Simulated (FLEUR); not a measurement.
**A series of single points on AlNi**

System: AlNi (2 atoms in the cell).
Method: Kohn-Sham DFT of a periodic cell, SCAN, all-electron, spin-polarised (FLEUR MaX-R8.1 (later development tree)).

The 5 runs differ only in the geometry, by an even scaling of the cell at fixed fractional positions. The structure derives from an entry of the Crystallography Open Database.

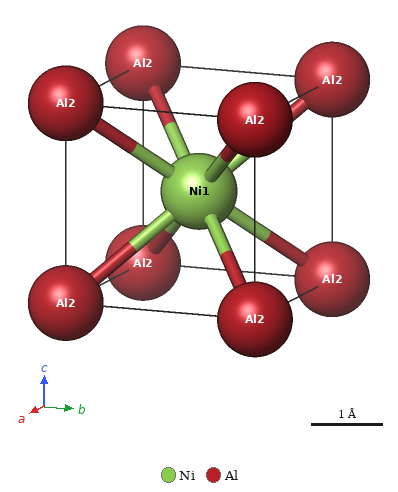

Figure 1. The structure of run 3 (ball-and-stick view of the cell of the calculation, seen slightly off an axis; atoms are numbered from 1 in the order of the input).

## Input of run 3
```
<?xml version="1.0" encoding="UTF-8" standalone="no"?>
<fleurInput fleurInputVersion="0.39">
   <comment>
      AlNi                                                                                                
   </comment>
   <calculationSetup>
      <cutoffs Kmax="4.92" Gmax="15.3" GmaxXC="15.3" numbands="0"/>
      <scfLoop itmax="60" minDistance="0.00001" maxIterBroyd="15" imix="Anderson" alpha="0.05" precondParam="0.0" spinf="2.0" sdNocoIR="T"/>
      <coreElectrons ctail="F" frcor="F" kcrel="0" coretail_lmax="0"/>
      <xcFunctional name="LibXC" relativisticCorrections="F">
         <LibXCName exchange="mgga_x_scan" correlation="mgga_c_scan"/>
         <AuxGGA exchange="117" correlation="130"/>
      </xcFunctional>
      <magnetism jspins="2"/>
      <soc l_soc="F" theta="0.0" phi="0.0" spav="F"/>
      <expertModes spex="0" secvar="F"/>
      <geometryOptimization l_f="F" forcealpha="1.0" forcemix="BFGS" epsdisp="0.00001" epsforce="0.00001"/>
      <ldaU l_linMix="F" mixParam="0.05" spinf="1.0"/>
   </calculationSetup>
   <cell>
      <bzIntegration valenceElectrons="29.0" mode="hist" fermiSmearingEnergy="0.00183747">
         <kPointListSelection listName="default-1"/>
         <!-- k-points included here -->
         <xi:include xmlns:xi="http://www.w3.org/2001/XInclude" href="kpts.xml"> </xi:include>
      </bzIntegration>
      <!-- symmetry operations included here -->
      <xi:include xmlns:xi="http://www.w3.org/2001/XInclude" href="sym.xml"> </xi:include>
      <bulkLattice scale="1.0000000000">
         <bravaisMatrix>
            <row-1>    5.4443009649725989     0.0000000000000000     0.0000000000000000</row-1>
            <row-2>    0.0000000000000000     5.4443009649725989     0.0000000000000000</row-2>
            <row-3>    0.0000000000000000     0.0000000000000000     5.4443009649725989</row-3>
         </bravaisMatrix>
      </bulkLattice>
   </cell>
   <atomSpecies>
      <species name="Nickel (Ni1.001" element="Ni" atomicNumber="28">
         <mtSphere radius="2.25" gridPoints="767" logIncrement="0.016"/>
         <atomicCutoffs lmax="9" lnonsphr="7"/>
         <electronConfig flipSpins="F">
            <coreConfig>(1s1/2) (2s1/2) (2p1/2) (2p3/2)</coreConfig>
            <valenceConfig>(3s1/2) (3p1/2) (3p3/2) (4s1/2) (3d3/2) (3d5/2)</valenceConfig>
            <stateOccupation state="(3d3/2)" spinUp="1.6" spinDown="1.6"/>
            <stateOccupation state="(3d5/2)" spinUp="2.9005" spinDown="1.8995"/>
         </electronConfig>
         <energyParameters s="4" p="4" d="3" f="4"/>
         <lo type="SCLO" l="0" n="3" eDeriv="0"/>
         <lo type="SCLO" l="1" n="3" eDeriv="0"/>
         <lo type="SCLO" l="1" n="3" eDeriv="1"/>
         <lo type="SCLO" l="2" n="3" eDeriv="2"/>
         <lo type="SCLO" l="3" n="4" eDeriv="2"/>
      </species>
      <species name="Aluminum (Al)" element="Al" atomicNumber="13">
         <mtSphere radius="1.99" gridPoints="677" logIncrement="0.017"/>
         <atomicCutoffs lmax="8" lnonsphr="6"/>
         <electronConfig flipSpins="F">
            <coreConfig>(1s1/2)</coreConfig>
            <valenceConfig>(2s1/2) (2p1/2) (2p3/2) (3s1/2) (3p1/2) (3p3/2)</valenceConfig>
            <stateOccupation state="(3p1/2)" spinUp="0.166667" spinDown="0.166667"/>
            <stateOccupation state="(3p3/2)" spinUp="0.333333" spinDown="0.333333"/>
         </electronConfig>
         <energyParameters s="3" p="3" d="3" f="4"/>
         <lo type="SCLO" l="0" n="2" eDeriv="0"/>
         <lo type="SCLO" l="1" n="2" eDeriv="0"/>
         <lo type="SCLO" l="2" n="3" eDeriv="2"/>
         <lo type="SCLO" l="3" n="4" eDeriv="2"/>
      </species>
   </atomSpecies>
   <atomGroups>
      <atomGroup species="Nickel (Ni1.001">
         <relPos label="                   1">1.000/2.000 1.000/2.000 1.000/2.000</relPos>
         <force calculate="T" relaxXYZ="TTT"/>
      </atomGroup>
      <atomGroup species="Aluminum (Al)">
         <relPos label="                   2">.0000000000 .0000000000 .0000000000</relPos>
         <force calculate="T" relaxXYZ="TTT"/>
      </atomGroup>
   </atomGroups>
   <output dos="F" band="F" slice="F">
      <checks vchk="F" cdinf="F"/>
      <bandDOS minEnergy="-.5*Htr" maxEnergy="0.5*Htr" sigma="0.015" storeEVData="T"/>
      <vacuumDOS vacdos="F" integ="F" star="F" nstars="0" locx1="0.0" locy1="0.0" locx2="0.0" locy2="0.0" nstm="0" tworkf="0.0"/>
      <unfoldingBand unfoldBand="F" supercellX="1" supercellY="1" supercellZ="1"/>
      <plotting iplot="0" polar="F">
         <plot TwoD="T" vec1="  1.0  0.0  0.0" vec2="  0.0  1.0  0.0" vec3="  0.0  0.0  1.0" zero="  0.0  0.0  0.0" file="plot"/>
      </plotting>
      <chargeDensitySlicing numkpt="0" minEigenval="0.0" maxEigenval="0.0" nnne="0" pallst="F"/>
      <specialOutput eonly="F"/>
      <moessbauerParams electricFieldGradient="T" isomerShift="T" coreHyperfine="T" valenceHyperfine="T"/>
      <magneticCircularDichroism mcd="F" energyLo="-10.0" energyUp="0.0"/>
   </output>
  <!-- We include the file relax.xml here to enable relaxations (see documentation) -->
  <xi:include xmlns:xi="http://www.w3.org/2001/XInclude" href="relax.xml"> <xi:fallback/> </xi:include>
</fleurInput>
```

Command:
```bash
inpgen -f crystal.txt -profile fastHighL; fleur_MPI
```

Run 2 has the same physical settings and fractional positions; its lattice vectors (Å) are:
```
   2.842063    0.000000    0.000000
   0.000000    2.842063    0.000000
   0.000000    0.000000    2.842063
```

## Results, with one run withheld

| run | volume per atom (Å³) | free energy per atom, from the lowest run given (meV) |
| --- | --- | --- |
| 1 | 11.239 | 0.00 |
| 2 | 11.478 | ? |
| 3 | 11.956 | 1.28 |
| 4 | 12.435 | 26.92 |
| 5 | 12.674 | 45.68 |

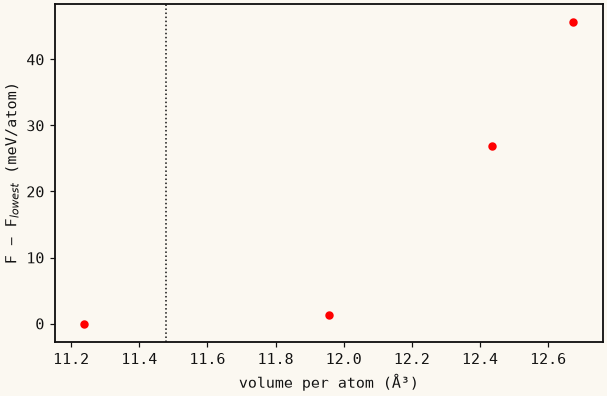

Figure 2. Free energy per atom of the runs given; the dotted line marks run 2.

Fit the runs given and predict run 2.

A quadratic polynomial in V^(−2/3) (the Birch–Murnaghan form), fitted to the 4 runs given, misses them by at most 0.02 meV per atom. With x = V^(−2/3) − 0.19021 Å⁻², it reads F = 5.1241 − 4076.8 x + 3.8633e+05 x² (meV per atom). At run 2 it gives −5.21 meV per atom, and the run itself gives −5.34. The fit has its minimum at 11.570 Å³ per atom, where V d²F/dV² gives 182 GPa: the bulk modulus at this level, since symmetry fixes the shape and the positions.

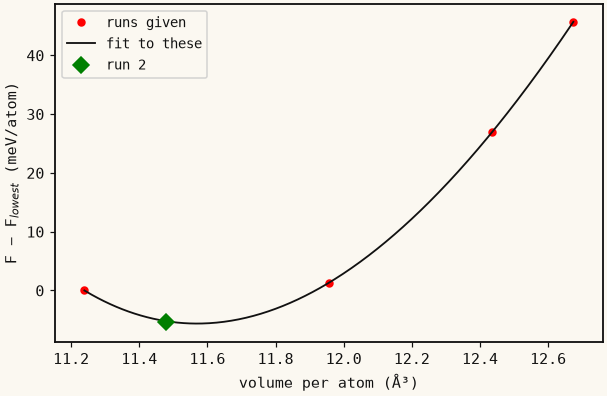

Figure 3. The fit and the withheld run.

## End of the output (run 2)
```
[...]
The functional 'Perdew, Burke & Ernzerhof' is a correlation functional, it belongs to the 'GGA' family and is defined in the reference(s):
[1] J. P. Perdew, K. Burke, and M. Ernzerhof.,  Phys. Rev. Lett. 77, 3865 (1996)
[2] J. P. Perdew, K. Burke, and M. Ernzerhof.,  Phys. Rev. Lett. 78, 1396 (1997)
 Using same functional for VXC and EXC

 Iteration:    27   Distance:       0.00006155 me/bohr^3
The functional 'Hammer, Hansen, and Norskov' is an exchange functional, it belongs to the 'GGA' family and is defined in the reference(s):
[1] B. Hammer, L. B. Hansen, and J. K. Nørskov.,  Phys. Rev. B 59, 7413 (1999)
The functional 'Perdew, Burke & Ernzerhof' is a correlation functional, it belongs to the 'GGA' family and is defined in the reference(s):
[1] J. P. Perdew, K. Burke, and M. Ernzerhof.,  Phys. Rev. Lett. 77, 3865 (1996)
[2] J. P. Perdew, K. Burke, and M. Ernzerhof.,  Phys. Rev. Lett. 78, 1396 (1997)
 Using same functional for VXC and EXC

 Iteration:    28   Distance:       0.00002814 me/bohr^3
The functional 'Hammer, Hansen, and Norskov' is an exchange functional, it belongs to the 'GGA' family and is defined in the reference(s):
[1] B. Hammer, L. B. Hansen, and J. K. Nørskov.,  Phys. Rev. B 59, 7413 (1999)
The functional 'Perdew, Burke & Ernzerhof' is a correlation functional, it belongs to the 'GGA' family and is defined in the reference(s):
[1] J. P. Perdew, K. Burke, and M. Ernzerhof.,  Phys. Rev. Lett. 77, 3865 (1996)
[2] J. P. Perdew, K. Burke, and M. Ernzerhof.,  Phys. Rev. Lett. 78, 1396 (1997)
 Using same functional for VXC and EXC

 Iteration:    29   Distance:       0.00001700 me/bohr^3
The functional 'Hammer, Hansen, and Norskov' is an exchange functional, it belongs to the 'GGA' family and is defined in the reference(s):
[1] B. Hammer, L. B. Hansen, and J. K. Nørskov.,  Phys. Rev. B 59, 7413 (1999)
The functional 'Perdew, Burke & Ernzerhof' is a correlation functional, it belongs to the 'GGA' family and is defined in the reference(s):
[1] J. P. Perdew, K. Burke, and M. Ernzerhof.,  Phys. Rev. Lett. 77, 3865 (1996)
[2] J. P. Perdew, K. Burke, and M. Ernzerhof.,  Phys. Rev. Lett. 78, 1396 (1997)
 Using same functional for VXC and EXC

 Iteration:    30   Distance:       0.00000142 me/bohr^3

 ********************************************************************
 Run finished successfully
 Stop message:
   all done
 ********************************************************************
```

Run times: 5 timed runs behind this (SCAN equation of state; inputs of 2 atoms) needed 2.3 to 2.9 min of wall time each (median 2.7 min), on one thread of Intel Xeon Platinum 8259CL (Skylake/Cascade Lake). The hosts were shared, so the times are rough.
